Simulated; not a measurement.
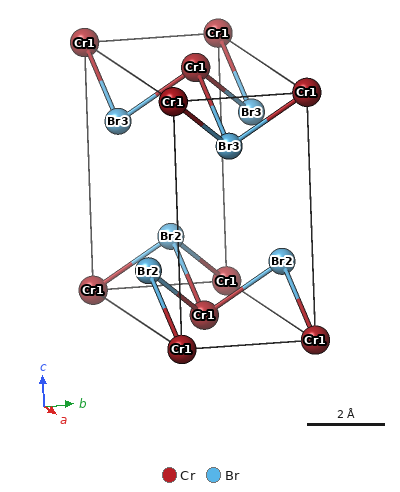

*The input geometry (ball-and-stick view of the cell 2 times as large as that of the calculation, set on its symmetry axes, seen slightly off an axis; atoms are numbered from 1 in the order of the input). An atom can appear more than once, as a periodic image.*

Near neighbours in the periodic cell (some may lie outside the picture): Cr has 6 Br at 2.55 to 3.20 Å; Br has 3 Cr at 2.55 to 3.20 Å.

# Run report: CrBr₂, single-point calculation (part 1 of 2)

CrBr₂ (C2/m, 3 atoms in the cell), computed with DFT, RPBE, plane waves, PAW, spin-polarised.

The structure derives from a Materials Project entry. Figures and captions count atoms from 1; the log counts them from 0 in places.

Input
```yaml
crystal:
  lattice:
    - [3.744669, -1.831055, 0.0]
    - [3.744669, 1.831055, 0.0]
    - [-0.726847, 0.0, 6.465946]
  atoms:
    - { symbol: Cr, position: [0.0, 0.0, 0.0], spin: 3.5 }
    - { symbol: Br, position: [0.645774, 0.645774, 0.233228] }
    - { symbol: Br, position: [0.354226, 0.354226, 0.766772] }
magnetization:
  spin_polarized: true
  magnetic_field: 300
kpoints:
  mp_grid: { grid: [10, 10, 5] }
scf:
  occupations: { method: fermi_dirac, width: 0.03 }
  convergence: { dr2_threshold: 1.0e-10 }
  lower_state_search: "off"
hamiltonian:
  xc: rpbe
  pseudopotentials: { kind: paw }
output:
  forces: true
  stress: true
  eigenvalues: true
  write_density: true
  write_potential: true
  elf: true
  volumetric_format: npy
```

Run on 2 threads of Arm Neoverse V2, 24 GiB of memory available, shared host.

Run as:
```bash
dft run input.yaml --threads 2 --pin off --max-ram 6144MiB --backend cpu --events-out ev --progress --plain --runs-dir out
```

The program's output
```
Engine: dft, aarch64-unknown-linux-gnu
Pseudopotentials: kind: paw
Pseudopotential: Cr, paw, valence charge 14, recommended cutoff 420 eV (normal), Cr.paw
Pseudopotential: Br, paw, valence charge 7, recommended cutoff 420 eV (normal), Br.paw
Functional definition: RPBE
  parameter kappa = 0.804
  parameter beta = 0.06672455060314922
  exchange = rpbe_x(kappa = kappa, mu = beta*pi^2/3)
  correlation = pbe_c(beta = beta)
Crystal: 3 atoms, lattice volume = 88.670 Å³
Basis set: ecut = 420 eV, 1723 PW (Γ), exchange–correlation on 60×60×90 points (8 copies of the dense FFT grid, shifted against one another)
Bands: 20, of which v1, the nominal top of the filled ones, is band 14 counted from 1 (13 counted from 0)
Symmetry: 4 space group operations
Space group: C2/m (ITA 12), of the structure as read, at distance tolerance 4.5e-5 Å
Magnetic group: BNS 12.58 (UNI 65), of the structure as read, at distance tolerance 4.5e-5 Å
k-points: 141 of 500
Non-local potential: Cr, projectors of the file, l = 0: 3, l = 1: 2, l = 2: 3, l = 3: 1
Non-local potential: Br, projectors of the file, l = 0: 2, l = 1: 2, l = 2: 2
PAW form: soft (Blöchl's): semilocal exchange-correlation on the pseudo side does not see the compensation charge
PAW frozen core: Cr, regenerated for the run's functional, and the local potential with it (the file was generated under x = pbe(κ = 0.804, μ = 0.2195149727645171), c = pbe(β = 0.06672455060314922))
PAW frozen core: Br, regenerated for the run's functional, and the local potential with it (the file was generated under x = pbe(κ = 0.804, μ = 0.2195149727645171), c = pbe(β = 0.06672455060314922))
PAW one-centre angular grid: Cr, 590 points (default); XC on 64 Gauss nodes
PAW one-centre angular grid: Br, 110 points (default); XC on 64 Gauss nodes
Initial density: superposition of atomic densities (chi_scale 0.1, normalization cell, long waves kept (reshape's long-wave potential 0.18 eV rms))
Starting moments: Σ|m| = 3.5 μB on 1 of 3 sites
Magnetic field: 300 T along the axis of the moments, on the spin alone (17.3651 meV per μB along it)
Initial wavefunctions: pseudopotential atomic-orbital guess
Functional: x = rpbe, c = pbe(β = 0.06672455060314922)
SCF iter   1: F=—  HF=-8964.854785 eV  |F-HF|=—  |Δ(HF+E_count)|=         —  Δρ=7.68e-2 (↑7.68e-2 ↓1.97e-2)  dr2=1.21e1  dr2_m=1.06e0  M=4.000 μB ∫|m|=4.275 μB  β_m=0.30  ethr=3.10e-3  ⟨swp⟩=6.3  Hψ=28244  notcnv=0
preconditioner: auto → Resta (q_TF=auto, 2.251 Å⁻¹)  ε∞=5.2  [insulator: Δε(μ)=0.331 eV  Ē_g=8.569 eV  σ=0.030 eV  W_gap=0.99  n_scr=22 (ndim 8)  ℏωp=17.6 eV  f_vac=0.077  D(μ)=0.01/eV (n_scr^D=0)  ε∞_Penn≈5.2]
spin=Collinear: Resta preconditioning applied to the charge; magnetization (m = ρ↑ − ρ↓) channel mixes plain (no charge-response kernel on spin).
SCF iter   2: F=—  HF=-8963.364564 eV  |F-HF|=—  |Δ(HF+E_count)|=    1.49e0  Δρ=2.45e-2 (↑2.45e-2 ↓2.25e-2)  dr2=7.00e-1  dr2_m=3.15e-1  M=4.000 μB ∫|m|=4.196 μB  β_m=0.30  ethr=3.10e-3  ⟨swp⟩=3.0  Hψ=14655  notcnv=0  defer=207
Mixer restart at iter 2: flushing history
spin-set hold released at iteration 2 (the charge has settled, or the pull on large starting moments outlasts its swing): the magnetisation degrees of freedom join the quasi-Newton model from the next iteration; the mixer history was flushed
SCF iter   3: F=—  HF=-8963.362884 eV  |F-HF|=—  |Δ(HF+E_count)|=   1.68e-3  Δρ=1.89e-2 (↑1.89e-2 ↓1.56e-2)  dr2=3.68e-1  dr2_m=1.86e-1  M=4.000 μB ∫|m|=4.213 μB  β_m=0.65  ethr=2.50e-3  ⟨swp⟩=2.0  Hψ=7978  notcnv=0  defer=207
SCF iter   4: F=—  HF=-8963.439096 eV  |F-HF|=—  |Δ(HF+E_count)|=   7.62e-2  Δρ=8.70e-3 (↑8.70e-3 ↓3.67e-3)  dr2=1.30e-1  dr2_m=6.08e-3  M=4.000 μB ∫|m|=4.203 μB  β_m=0.54  ethr=1.31e-3  ⟨swp⟩=2.9  Hψ=9958  notcnv=0  defer=207
SCF iter   5: F=—  HF=-8963.415921 eV  |F-HF|=—  |Δ(HF+E_count)|=   2.32e-2  Δρ=1.16e-3 (↑1.16e-3 ↓1.02e-3)  dr2=6.45e-3  dr2_m=1.01e-4  M=4.000 μB ∫|m|=4.224 μB  β_m=0.75  ethr=4.63e-4  ⟨swp⟩=2.5  Hψ=9704  notcnv=0  defer=212
SCF iter   6: F=—  HF=-8963.419149 eV  |F-HF|=—  |Δ(HF+E_count)|=   3.23e-3  Δρ=3.71e-4 (↑3.71e-4 ↓3.36e-4)  dr2=1.24e-3  dr2_m=2.86e-6  M=4.000 μB ∫|m|=4.223 μB  β_m=0.88  ethr=2.30e-5  ⟨swp⟩=2.0  Hψ=9219  notcnv=0  defer=217
SCF iter   7: F=—  HF=-8963.420220 eV  |F-HF|=—  |Δ(HF+E_count)|=   1.07e-3  Δρ=1.05e-4 (↑1.03e-4 ↓1.05e-4)  dr2=6.06e-5  dr2_m=6.61e-7  M=4.000 μB ∫|m|=4.221 μB  β_m=0.94  ethr=4.44e-6  ⟨swp⟩=2.0  Hψ=9073  notcnv=0  defer=220
SCF iter   8: F=—  HF=-8963.420387 eV  |F-HF|=—  |Δ(HF+E_count)|=   1.67e-4  Δρ=2.49e-5 (↑2.49e-5 ↓2.32e-5)  dr2=2.33e-6  dr2_m=5.12e-8  M=4.000 μB ∫|m|=4.221 μB  β_m=0.97  ethr=2.16e-7  ⟨swp⟩=2.0  Hψ=9425  notcnv=0  defer=224
SCF iter   9: F=—  HF=-8963.420405 eV  |F-HF|=—  |Δ(HF+E_count)|=   1.78e-5  Δρ=9.43e-6 (↑9.43e-6 ↓7.72e-6)  dr2=3.71e-7  dr2_m=2.30e-9  M=4.000 μB ∫|m|=4.221 μB  β_m=0.98  ethr=8.31e-9  ⟨swp⟩=2.0  Hψ=8369  notcnv=0  defer=224
SCF iter  10: F=—  HF=-8963.420406 eV  |F-HF|=—  |Δ(HF+E_count)|=   1.26e-6  Δρ=4.08e-6 (↑4.08e-6 ↓1.89e-6)  dr2=3.46e-8  dr2_m=1.50e-9  M=4.000 μB ∫|m|=4.221 μB  β_m=0.99  ethr=1.33e-9  ⟨swp⟩=2.0  Hψ=8049  notcnv=0  defer=224
SCF iter  11: F=—  HF=-8963.420406 eV  |F-HF|=—  |Δ(HF+E_count)|=   3.69e-8  Δρ=5.87e-7 (↑5.87e-7 ↓4.70e-7)  dr2=1.47e-9  dr2_m=1.18e-11  M=4.000 μB ∫|m|=4.221 μB  β_m=1.00  ethr=1.24e-10  ⟨swp⟩=2.0  Hψ=7667  notcnv=0  defer=224
SCF iter  12: F=—  HF=-8963.420406 eV  |F-HF|=—  |Δ(HF+E_count)|=   1.03e-9  Δρ=3.94e-7 (↑3.94e-7 ↓1.57e-7)  dr2=2.87e-10  dr2_m=1.56e-11  M=4.000 μB ∫|m|=4.221 μB  β_m=1.00  ethr=5.24e-12  ⟨swp⟩=2.0  Hψ=8250  notcnv=0  defer=224
SCF iter  13: F=-8963.420406 eV  HF=-8963.420406 eV  |F-HF|=3.09e-11  |Δ(HF+E_count)|=  2.64e-10  Δρ=1.26e-7 (↑1.26e-7 ↓5.03e-8)  dr2=2.63e-11  dr2_m=1.95e-12  M=4.000 μB ∫|m|=4.221 μB  ethr=1.00e-12  ⟨swp⟩=10.2  Hψ=29128  notcnv=0
SCF 1 converged in 13 iterations: F = -8963.420406 eV  dr2 = 2.63e-11
  greatest PAW one-centre occupation: 1.000 electrons in one spin orbital (limit 2), on the Cr atom at site 0 (counted from 0), in its partial waves of l = 0
```

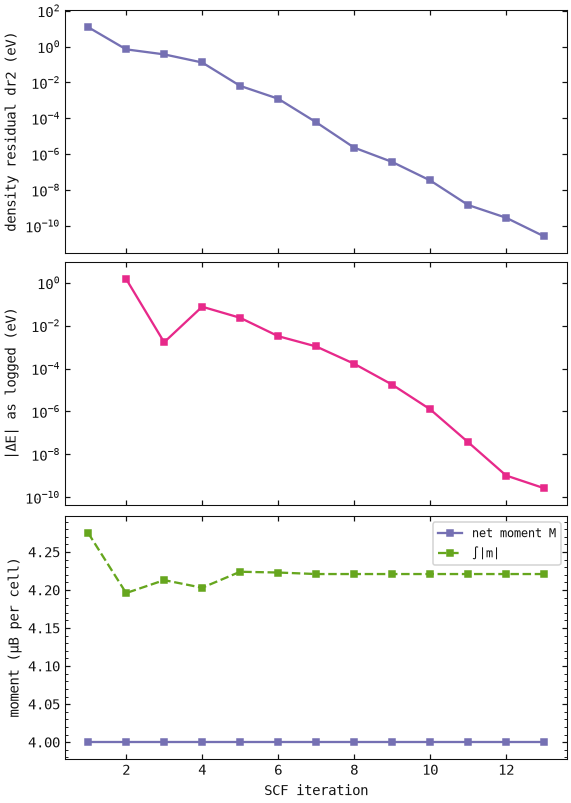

*Convergence of the self-consistent field: density residual dr2, size of the energy change and magnetic moment against the SCF iteration.*

The residual falls at every step. The net moment stays at 4.0 μB per cell.

```
SCF converged after 13 iterations
Magnetization: 4.0000 μB (16.0000 up, 12.0000 down)
Absolute magnetization: 4.2171 μB (∫|ρ↑−ρ↓|, with the PAW one-centre terms)
Spin contamination: 0.0372 ħ² per cell (⟨S²⟩ above its minimum at these occupations)
Per-site moments (μB) at R_I (Å): [(3.521974264698328, 1.0498472339457958), (-0.021902691789111393, 1.049847233945796), (-0.02190269178911125, 1.0498472339457958)]
Free energy (F): -8963.420406 eV
Harris-Foulkes:  -8963.420406 eV  (|F-HF|=3.09e-11)
Internal energy: -8963.420405 eV  (E = F + TS)
E sigma→0 (E₀):  -8963.420405 eV
Entropy (-TS):   -0.000001 eV (-0.000 meV/atom)
Fermi energy:    5.049454 eV
--- Per-component energies (eV) ---
  E_band       = -370.815431
  E_kinetic    = 607.424726
  E_local      = -3157.350246  (includes V_loc(G=0)·N_el)
  E_nonlocal   = 224.821962
  E_hartree    = 1302.308946
  E_xc         = -667.182988
  E_vxc        = -380.517115  (∫ρ·V_xc dr)
  E_paw        = -5709.867629  (= ΣΔE_a)
  E_vpaw       = -269.743298  (= ΣTr[D̂ρ^β])
  E_aug_tail   = 0.000361  (compensation charges beyond the density's cutoff)
  E_zeeman     = -0.069461  (= −μ_B·B·M)
  E_ewald      = -1563.336315
  E_core_change = -0.169763  (= ΣΔE_core)
  E_smearing   = -0.000001  (= −TS)
  E_closure    = 0.000000  (closes the sum)
  Σ components = -8963.420406   (vs F -8963.420406, Δ=0.00e0)
--- Forces (eV/Å), atoms counted from 1 ---
  atom   1  Cr     0.00000000     0.00000000     0.00000000
  atom   2  Br    -0.00624993     0.00000000     0.01437471
  atom   3  Br     0.00624993     0.00000000    -0.01437471
  max |Σ_I F_I| component: 0.00e0 eV/Å
--- Stress (GPa, compression-positive) ---
        1.568914       0.000000       0.043959
        0.000000       1.675912       0.000000
        0.043959       0.000000       1.649743
  P = ⅓ Tr σ = 1.6315 GPa (16.315 kbar)
--- Band table (eV; the first three rows and the last of 282) ---
  k-point 0 ↑: bands = ["-67.9780", "-39.4066", "-39.4036", "-39.1064", "-11.0504", "-10.4676", "-0.6782", "0.9521", "1.0827", "2.3703", "2.3831", "2.4604", "3.1974", "3.6751", "3.8141", "4.6217", "5.8244", "7.5632", "8.6958", "11.3234"]
  k-point 1 ↑: bands = ["-67.9780", "-39.4066", "-39.4036", "-39.1064", "-11.0251", "-10.4995", "-0.5387", "0.9611", "1.0928", "2.1379", "2.3502", "2.3624", "3.2259", "3.6747", "3.8189", "4.6463", "5.8508", "7.9209", "8.7399", "11.2712"]
  k-point 2 ↑: bands = ["-67.9780", "-39.4066", "-39.4036", "-39.1064", "-10.9762", "-10.5587", "-0.2495", "0.9760", "1.1140", "1.6101", "2.3154", "2.3287", "3.2463", "3.6741", "3.8240", "4.6802", "5.8935", "8.5880", "8.8071", "11.0797"]
  k-point 140 ↓: bands = ["-64.1980", "-35.8883", "-35.8842", "-34.8652", "-10.6870", "-10.4623", "-0.3763", "0.2745", "1.4694", "1.6738", "2.0410", "2.0587", "6.4081", "7.4326", "7.7538", "7.8316", "8.1517", "9.7050", "10.0988", "11.7558"]
```

File rho_z.tsv
```
# z_ang	rho[e/angstrom^3]	rho_spin[e/angstrom^3]
# format = dft-planar-average/11
# lattice	3.744669000	-1.831055000	0.000000000
# lattice	3.744669000	1.831055000	0.000000000
# lattice	-0.726847000	0.000000000	6.465946000
# sites	3
# site	24	0.000000000	0.000000000	0.000000000
# site	35	4.666898685	0.000000000	1.508039654
# site	35	2.095592315	0.000000000	4.957906346
0.000000	1.150858e0	3.157053e-1
0.144593	1.048870e0	2.834012e-1
0.289185	8.067693e-1	2.106923e-1
0.433778	5.542005e-1	1.393496e-1
0.578371	3.831342e-1	8.821030e-2
0.722963	3.104683e-1	5.435821e-2
0.867556	3.041763e-1	3.292845e-2
1.012149	3.187698e-1	2.013419e-2
1.156741	3.262562e-1	1.208829e-2
1.301334	3.229731e-1	7.096213e-3
1.445927	3.147481e-1	3.835297e-3
1.590520	3.070849e-1	1.752472e-3
1.735112	2.999394e-1	5.748875e-4
1.879705	2.871756e-1	1.282200e-4
2.024298	2.594307e-1	9.151275e-5
2.168890	2.143683e-1	2.041831e-4
2.313483	1.610035e-1	2.971988e-4
2.458076	1.120896e-1	3.490354e-4
2.602668	7.458730e-2	3.585575e-4
```

Run time: the run behind this (3 atoms in its input) took 19 s of wall time on 2 threads of Arm Neoverse V2. The machine was shared with other jobs. The program was a development build.
